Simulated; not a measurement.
## Ti$_{8}$O$_{19}$: geometry relaxation (part 1 of 3)

Ti$_{8}$O$_{19}$ (slab, 27 atoms in the cell), computed with DFT PBE+D3(BJ), scalar-relativistic, plane waves, PAW, no spin polarisation.

The structure derives from an entry of the Crystallography Open Database. The input holds or restrains some coordinates. It belongs to a series of runs on one base structure; here: 1 O3 a cell, upright, over a bridge O-Ti site.

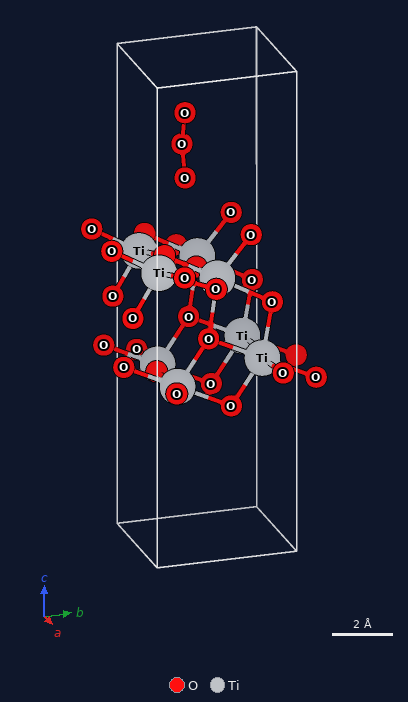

**Figure 1.** The structure as given in the input (ball-and-stick view of the cell of the calculation, with the vacuum cut short, seen slightly off an axis; bonded neighbours outside the cell are drawn too). An atom can appear more than once, as a periodic image.

## The input
```yaml
crystal:
  lattice:
    - [7.5747420773, 0.0, 0.0]
    - [-1.8936855193, 5.1466543491, 0.0]
    - [0.0, 0.0, 26.1153571424]
  atoms:
    - { symbol: O, position: [0.1576574046, 0.6306296184, 0.3063331646] }
    - { symbol: O, position: [0.6576574046, 0.6306296184, 0.3063331646] }
    - { symbol: Ti, position: [0.0676917461, 0.2707669845, 0.3343963446] }
    - { symbol: Ti, position: [0.5676917461, 0.2707669845, 0.3343963446] }
    - { symbol: O, position: [0.2995803411, 0.1983213645, 0.3400458739] }
    - { symbol: O, position: [0.7995803411, 0.1983213645, 0.3400458739] }
    - { symbol: O, position: [0.4777260877, 0.9109043507, 0.3624595246] }
    - { symbol: O, position: [0.9777260877, 0.9109043507, 0.3624595246] }
    - { symbol: Ti, position: [0.2096146827, 0.8384587307, 0.3681090538] }
    - { symbol: Ti, position: [0.7096146827, 0.8384587307, 0.3681090538] }
    - { symbol: O, position: [0.1196490242, 0.4785960968, 0.3961722338] }
    - { symbol: O, position: [0.6196490242, 0.4785960968, 0.3961722338] }
    - { symbol: O, position: [0.2261951129, 0.9046788724, 0.4420632579] }
    - { symbol: O, position: [0.7261951129, 0.9046788724, 0.4420632579] }
    - { symbol: Ti, position: [0.1342668658, 0.5370975052, 0.4759161638] }
    - { symbol: Ti, position: [0.6342668658, 0.5370975052, 0.4759161638] }
    - { symbol: O, position: [0.3657395715, 0.4629664891, 0.4766230026] }
    - { symbol: O, position: [0.8657395715, 0.4629664891, 0.4766230026] }
    - { symbol: O, position: [0.5460106879, 0.1840282084, 0.5084328738] }
    - { symbol: O, position: [0.0460106879, 0.1840282084, 0.5084328738] }
    - { symbol: Ti, position: [0.2699402717, 0.0797012925, 0.5007090937] }
    - { symbol: Ti, position: [0.7699402717, 0.0797012925, 0.5007090937] }
    - { symbol: O, position: [0.1908872992, 0.7636403143, 0.5320210857] }
    - { symbol: O, position: [0.6908872992, 0.7636403143, 0.5320210857] }
    - { symbol: O, position: [0.2263226998, 0.421761539, 0.6736044453] }
    - { symbol: O, position: [0.1436291207, 0.4237449388, 0.627455354] }
    - { symbol: O, position: [0.2304137854, 0.4216708034, 0.5875439718] }
basis:
  ecutwfc: 420
kpoints:
  mp_grid: { grid: [2, 3, 1] }
hamiltonian:
  xc: pbe
  dispersion: d3bj
scf:
  occupations: { method: gaussian, width: 0.05 }
output:
  forces: true
  eigenvalues: true
relax:
  adjacent_minimum: "off"
  f_tol: 0.04
  max_steps: 100
  constraints: [{ sites: [0, 1, 2, 3, 4, 5, 6, 7, 8, 9, 10, 11] }]
efield:
  axis: 3
  dipole_correction: true
  ramp_width: 0.04
```

Machine: 8 threads of Arm Neoverse V2, 24 GiB of memory available, shared host.

Launched with:
```bash
dft run input.yaml --threads 8 --pin off --max-ram 20480MiB --backend cpu --events-out ev --progress --plain --runs-dir out
```

## Log
```
Engine: dft, aarch64-unknown-linux-gnu
Pseudopotentials: kind: paw
Pseudopotential: O, paw, valence charge 6, recommended cutoff 420 eV (normal), O.paw
Pseudopotential: Ti, paw, valence charge 12, recommended cutoff 420 eV (normal), Ti.paw
Functional definition: PBE
  parameter kappa = 0.804
  parameter beta = 0.06672455060314922
  exchange = pbe_x(kappa = kappa, mu = beta*pi^2/3)
  correlation = pbe_c(beta = beta)
Crystal: 27 atoms, lattice volume = 1018.096 Å³
Basis set: ecut = 420 eV, 19903 PW (Γ), exchange–correlation on 108×80×360 points (8 copies of the dense FFT grid, shifted against one another)
Bands: 132, of which v1, the nominal top of the filled ones, is band 105 counted from 1 (104 counted from 0)
Symmetry: 1 space group operations
Space group: P1 (ITA 1), of the structure as read, at distance tolerance 1.0e-4 Å
k-points: 4 of 6 (time reversal used)
Non-local potential: O, projectors of the file, l = 0: 2, l = 1: 2, l = 2: 1
Non-local potential: Ti, projectors of the file, l = 0: 3, l = 1: 2, l = 2: 3, l = 3: 1
PAW form: soft (Blöchl's): semilocal exchange-correlation on the pseudo side does not see the compensation charge
PAW one-centre angular grid: O, 110 points (default); XC on 64 Gauss nodes
PAW one-centre angular grid: Ti, 590 points (default); XC on 64 Gauss nodes
Initial density: superposition of atomic densities (neutral atoms: chi_scale 0, normalization atom), corrected by the library's trained network
Initial wavefunctions: pseudopotential atomic-orbital guess
Functional: x = pbe(κ = 0.804, μ = 0.2195149727645171), c = pbe(β = 0.06672455060314922)
SCF iter   1: F=—  HF=-30803.249375 eV  |F-HF|=—  |Δ(HF+E_count)|=         —  Δρ=8.44e-3  dr2=5.78e-1  ethr=1.77e-3  p=-0.232 e·Å  D=-4.11e-2 V/Å  ΔV_dip=1.07 eV  dr2_dipole=1.40e-5  V_vac-E_F(+/−)=7.00/5.93 eV  ⟨swp⟩=6.0  Hψ=2264  notcnv=0  defer=24
efield: sawtooth ramp at fractional position 0.9700 (placed from the atoms, in the widest stretch of the axis that holds none; the zero of the levels goes with the place), width 0.0400; the density the first Hamiltonian is built on has a dipole p = -0.232 e·Å; the dipole correction subtracts the counter field D = -4.11e-2 V/Å, which shifts the + side's vacuum level by +1.07 eV against the − side's; the planar-averaged density in the ramp window peaks in size at 4.1e-6 e/Å³
preconditioner: auto → Resta (q_TF=auto, 2.097 Å⁻¹)  ε∞=3.2  [insulator: Δε(μ)=1.566 eV  Ē_g=9.463 eV  σ=0.050 eV  W_gap=1.00  n_scr=160 (ndim 8)  ℏωp=14.0 eV  f_vac=0.661  D(μ)=0.00/eV (n_scr^D=0)  ε∞_Penn≈3.2  vacuum switching on, ρ_ref=6.5e-3 e/Å³]
SCF iter   2: F=—  HF=-30803.310130 eV  |F-HF|=—  |Δ(HF+E_count)|=   6.08e-2  Δρ=1.26e-2  dr2=1.74e0  ethr=2.75e-4  p=-0.270 e·Å  D=-4.80e-2 V/Å  ΔV_dip=1.25 eV  dr2_dipole=6.91e-2  V_vac-E_F(+/−)=7.25/5.99 eV  ⟨swp⟩=3.0  Hψ=935  notcnv=0  defer=81  recentre
SCF iter   3: F=—  HF=-30803.177312 eV  |F-HF|=—  |Δ(HF+E_count)|=   1.33e-1  Δρ=5.37e-3  dr2=2.57e-1  ethr=2.75e-4  p=-0.192 e·Å  D=-3.41e-2 V/Å  ΔV_dip=0.89 eV  dr2_dipole=1.24e-3  V_vac-E_F(+/−)=6.98/6.09 eV  ⟨swp⟩=3.0  Hψ=924  notcnv=0  defer=33
SCF iter   4: F=—  HF=-30803.147289 eV  |F-HF|=—  |Δ(HF+E_count)|=   3.00e-2  Δρ=1.95e-3  dr2=1.60e-2  ethr=1.22e-4  p=-0.187 e·Å  D=-3.31e-2 V/Å  ΔV_dip=0.87 eV  dr2_dipole=2.31e-4  V_vac-E_F(+/−)=7.05/6.18 eV  ⟨swp⟩=2.0  Hψ=739  notcnv=0  defer=33
SCF iter   5: F=—  HF=-30803.146432 eV  |F-HF|=—  |Δ(HF+E_count)|=   8.57e-4  Δρ=5.35e-4  dr2=2.60e-3  ethr=7.60e-6  p=-0.169 e·Å  D=-3.00e-2 V/Å  ΔV_dip=0.78 eV  dr2_dipole=1.40e-7  V_vac-E_F(+/−)=7.04/6.26 eV  ⟨swp⟩=2.0  Hψ=892  notcnv=0  defer=75
SCF iter   6: F=—  HF=-30803.146267 eV  |F-HF|=—  |Δ(HF+E_count)|=   1.65e-4  Δρ=2.39e-4  dr2=4.38e-4  ethr=1.24e-6  p=-0.168 e·Å  D=-2.99e-2 V/Å  ΔV_dip=0.78 eV  dr2_dipole=1.08e-5  V_vac-E_F(+/−)=7.04/6.26 eV  ⟨swp⟩=2.0  Hψ=675  notcnv=0  defer=75
SCF iter   7: F=—  HF=-30803.146296 eV  |F-HF|=—  |Δ(HF+E_count)|=   2.92e-5  Δρ=1.10e-4  dr2=1.18e-4  ethr=2.09e-7  p=-0.171 e·Å  D=-3.03e-2 V/Å  ΔV_dip=0.79 eV  dr2_dipole=1.57e-7  V_vac-E_F(+/−)=7.05/6.25 eV  ⟨swp⟩=2.0  Hψ=739  notcnv=0  defer=75
SCF iter   8: F=-30803.146300 eV  HF=-30803.146305 eV  |F-HF|=4.99e-6  |Δ(HF+E_count)|=   8.36e-6  Δρ=5.70e-5  dr2=2.58e-5  ethr=1.90e-8  p=-0.171 e·Å  D=-3.04e-2 V/Å  ΔV_dip=0.79 eV  dr2_dipole=4.86e-8  V_vac-E_F(+/−)=7.05/6.25 eV  ⟨swp⟩=11.2  Hψ=2567  notcnv=0
SCF 1 converged in 8 iterations: F = -30803.146300 eV  dr2 = 2.58e-5
  greatest PAW one-centre occupation: 0.999 electrons in one spin orbital (limit 2), on the Ti atom at site 9 (counted from 0), in its partial waves of l = 0
relax step   1: F+E_penalty+E_count = -30803.14629964 eV  Δ(F+E_penalty+E_count) = +0.000e0 eV  max|allowed force component| = 2.518e0 eV/Å  Δτ_max = 0.0000 Å  (8 SCF iters, dr2 threshold 4.00e-5 eV, accepted)
Initial density: handed on by an earlier stage of this run
Initial wavefunctions: those handed on with the density
iter 1 solved again at ethr=6.14e-4 eV; its pass at ethr=3.10e-3 eV (dr2=1.29e0 eV) is discarded
SCF iter   1: F=—  HF=-30803.425160 eV  |F-HF|=—  |Δ(HF+E_count)|=         —  Δρ=1.81e-2  dr2=1.29e0  ethr=6.14e-4  p=-0.171 e·Å  D=-3.04e-2 V/Å  ΔV_dip=0.79 eV  dr2_dipole=2.42e-2  V_vac-E_F(+/−)=7.05/6.26 eV  ⟨swp⟩=1.0  Hψ=1751  notcnv=0  defer=9
efield: sawtooth ramp at fractional position 0.9700 (handed on by an earlier solve), width 0.0400; the density the first Hamiltonian is built on has a dipole p = -0.171 e·Å; the dipole correction subtracts the counter field D = -3.04e-2 V/Å, which shifts the + side's vacuum level by +0.79 eV against the − side's; the planar-averaged density in the ramp window peaks in size at 4.9e-6 e/Å³
preconditioner: auto → Resta (q_TF=auto, 2.097 Å⁻¹)  ε∞=3.2  [insulator: Δε(μ)=0.949 eV  Ē_g=9.511 eV  σ=0.050 eV  W_gap=1.00  n_scr=160 (ndim 8)  ℏωp=14.0 eV  f_vac=0.661  D(μ)=0.00/eV (n_scr^D=0)  ε∞_Penn≈3.2  vacuum switching on, ρ_ref=6.6e-3 e/Å³]
SCF iter   2: F=—  HF=-30803.784175 eV  |F-HF|=—  |Δ(HF+E_count)|=   3.59e-1  Δρ=2.06e-2  dr2=4.42e0  ethr=6.13e-4  p=0.017 e·Å  D=2.98e-3 V/Å  ΔV_dip=-0.08 eV  dr2_dipole=1.44e-1  V_vac-E_F(+/−)=6.37/6.45 eV  ⟨swp⟩=3.0  Hψ=818  notcnv=0  defer=9  recentre
SCF iter   3: F=—  HF=-30803.351468 eV  |F-HF|=—  |Δ(HF+E_count)|=   4.33e-1  Δρ=1.14e-2  dr2=4.52e-1  ethr=6.13e-4  p=-0.153 e·Å  D=-2.73e-2 V/Å  ΔV_dip=0.71 eV  dr2_dipole=8.73e-3  V_vac-E_F(+/−)=6.99/6.28 eV  ⟨swp⟩=3.0  Hψ=928  notcnv=0  defer=10
SCF iter   4: F=—  HF=-30803.324466 eV  |F-HF|=—  |Δ(HF+E_count)|=   2.70e-2  Δρ=3.97e-3  dr2=2.69e-2  ethr=2.15e-4  p=-0.124 e·Å  D=-2.21e-2 V/Å  ΔV_dip=0.58 eV  dr2_dipole=3.08e-5  V_vac-E_F(+/−)=6.91/6.34 eV  ⟨swp⟩=2.0  Hψ=743  notcnv=0  defer=45
SCF iter   5: F=—  HF=-30803.328644 eV  |F-HF|=—  |Δ(HF+E_count)|=   4.18e-3  Δρ=7.66e-4  dr2=2.36e-3  ethr=1.28e-5  p=-0.122 e·Å  D=-2.16e-2 V/Å  ΔV_dip=0.56 eV  dr2_dipole=6.63e-5  V_vac-E_F(+/−)=6.91/6.35 eV  ⟨swp⟩=2.0  Hψ=864  notcnv=0  defer=59
SCF iter   6: F=—  HF=-30803.329098 eV  |F-HF|=—  |Δ(HF+E_count)|=   4.54e-4  Δρ=5.01e-4  dr2=2.52e-3  ethr=1.12e-6  p=-0.111 e·Å  D=-1.98e-2 V/Å  ΔV_dip=0.52 eV  dr2_dipole=5.60e-5  V_vac-E_F(+/−)=6.88/6.37 eV  ⟨swp⟩=2.0  Hψ=739  notcnv=0  defer=59
SCF iter   7: F=—  HF=-30803.328812 eV  |F-HF|=—  |Δ(HF+E_count)|=   2.86e-4  Δρ=2.15e-4  dr2=4.63e-4  ethr=1.12e-6  p=-0.112 e·Å  D=-2.00e-2 V/Å  ΔV_dip=0.52 eV  dr2_dipole=3.60e-8  V_vac-E_F(+/−)=6.89/6.37 eV  ⟨swp⟩=2.0  Hψ=820  notcnv=0  defer=57
SCF iter   8: F=-30803.328735 eV  HF=-30803.328759 eV  |F-HF|=2.43e-5  |Δ(HF+E_count)|=   5.25e-5  Δρ=6.41e-5  dr2=3.52e-5  ethr=4.76e-8  p=-0.112 e·Å  D=-1.99e-2 V/Å  ΔV_dip=0.52 eV  dr2_dipole=1.39e-7  V_vac-E_F(+/−)=6.89/6.37 eV  ⟨swp⟩=9.2  Hψ=2678  notcnv=0
SCF 2 converged in 8 iterations: F = -30803.328735 eV  dr2 = 3.52e-5
relax step   2: F+E_penalty+E_count = -30803.32873484 eV  Δ(F+E_penalty+E_count) = -1.824e-1 eV  max|allowed force component| = 1.903e0 eV/Å  Δτ_max = 0.1947 Å  (8 SCF iters, dr2 threshold 1.00e-4 eV, accepted)
[... from here on the SCF iterations and repeated set-up lines of each step are left out, up to the last step ...]
SCF 3 converged in 8 iterations: F = -30803.430051 eV  dr2 = 9.38e-6
relax step   3: F+E_penalty+E_count = -30803.43005070 eV  Δ(F+E_penalty+E_count) = -1.013e-1 eV  max|allowed force component| = 8.917e-1 eV/Å  Δτ_max = 0.1948 Å  (8 SCF iters, dr2 threshold 1.00e-4 eV, accepted)
SCF 4 converged in 7 iterations: F = -30803.485689 eV  dr2 = 2.05e-5
relax step   4: F+E_penalty+E_count = -30803.48568941 eV  Δ(F+E_penalty+E_count) = -5.564e-2 eV  max|allowed force component| = 4.732e-1 eV/Å  Δτ_max = 0.1949 Å  (7 SCF iters, dr2 threshold 1.00e-4 eV, accepted)
SCF 5 converged in 7 iterations: F = -30803.526508 eV  dr2 = 2.90e-5
relax step   5: F+E_penalty+E_count = -30803.52650803 eV  Δ(F+E_penalty+E_count) = -4.082e-2 eV  max|allowed force component| = 5.532e-1 eV/Å  Δτ_max = 0.2000 Å  (7 SCF iters, dr2 threshold 4.92e-5 eV, accepted)
SCF 6 converged in 8 iterations: F = -30803.574082 eV  dr2 = 1.73e-5
relax step   6: F+E_penalty+E_count = -30803.57408215 eV  Δ(F+E_penalty+E_count) = -4.757e-2 eV  max|allowed force component| = 8.505e-1 eV/Å  Δτ_max = 0.1935 Å  (8 SCF iters, dr2 threshold 8.62e-5 eV, accepted)
SCF 7 converged in 10 iterations: F = -30803.630187 eV  dr2 = 1.88e-5
relax step   7: F+E_penalty+E_count = -30803.63018669 eV  Δ(F+E_penalty+E_count) = -5.610e-2 eV  max|allowed force component| = 8.081e-1 eV/Å  Δτ_max = 0.1965 Å  (10 SCF iters, dr2 threshold 1.00e-4 eV, accepted)
SCF 8 converged in 12 iterations: F = -30803.689894 eV  dr2 = 3.82e-6
relax step   8: F+E_penalty+E_count = -30803.68989385 eV  Δ(F+E_penalty+E_count) = -5.971e-2 eV  max|allowed force component| = 8.225e-1 eV/Å  Δτ_max = 0.2000 Å  (12 SCF iters, dr2 threshold 1.00e-4 eV, accepted)
SCF 9 converged in 12 iterations: F = -30803.750326 eV  dr2 = 4.35e-6
relax step   9: F+E_penalty+E_count = -30803.75032626 eV  Δ(F+E_penalty+E_count) = -6.043e-2 eV  max|allowed force component| = 3.011e-1 eV/Å  Δτ_max = 0.1945 Å  (12 SCF iters, dr2 threshold 1.00e-4 eV, accepted)
SCF 10 converged in 14 iterations: F = -30803.774928 eV  dr2 = 4.14e-6
relax step  10: F+E_penalty+E_count = -30803.77492849 eV  Δ(F+E_penalty+E_count) = -2.460e-2 eV  max|allowed force component| = 2.997e-1 eV/Å  Δτ_max = 0.1942 Å  (14 SCF iters, dr2 threshold 1.22e-5 eV, accepted)
SCF 11 converged in 9 iterations: F = -30803.785861 eV  dr2 = 6.42e-6
relax step  11: F+E_penalty+E_count = -30803.78586068 eV  Δ(F+E_penalty+E_count) = -1.093e-2 eV  max|allowed force component| = 1.216e-1 eV/Å  Δτ_max = 0.2000 Å  (9 SCF iters, dr2 threshold 1.20e-5 eV, accepted)
SCF 12 converged in 10 iterations: F = -30803.787909 eV  dr2 = 2.38e-6
relax step  12: F+E_penalty+E_count = -30803.78790872 eV  Δ(F+E_penalty+E_count) = -2.048e-3 eV  max|allowed force component| = 1.068e-1 eV/Å  Δτ_max = 0.2000 Å  (10 SCF iters, dr2 threshold 2.44e-6 eV, accepted)
SCF 13 converged in 11 iterations: F = -30803.790378 eV  dr2 = 4.81e-7
relax step  13: F+E_penalty+E_count = -30803.79037777 eV  Δ(F+E_penalty+E_count) = -2.469e-3 eV  max|allowed force component| = 1.438e-1 eV/Å  Δτ_max = 0.0562 Å  (11 SCF iters, dr2 threshold 1.88e-6 eV, accepted)
SCF 14 converged in 9 iterations: F = -30803.791874 eV  dr2 = 2.80e-6
relax step  14: F+E_penalty+E_count = -30803.79187444 eV  Δ(F+E_penalty+E_count) = -1.497e-3 eV  max|allowed force component| = 1.844e-2 eV/Å  Δτ_max = 0.0536 Å  (9 SCF iters, dr2 threshold 1.60e-5 eV, accepted)
SCF 15 converged in 5 iterations: F = -30803.791877 eV  dr2 = 3.25e-8
relax step  15: F+E_penalty+E_count = -30803.79187684 eV  Δ(F+E_penalty+E_count) = -2.399e-6 eV  max|allowed force component| = 1.828e-2 eV/Å  Δτ_max = 0.0000 Å  (5 SCF iters, accepted)
```

Timing: the PBE+D3(BJ) relaxation behind this (27 atoms in its input) needed 2.8 min of wall time on 8 threads of Arm Neoverse V2. The machine was shared, and the program was a development build.
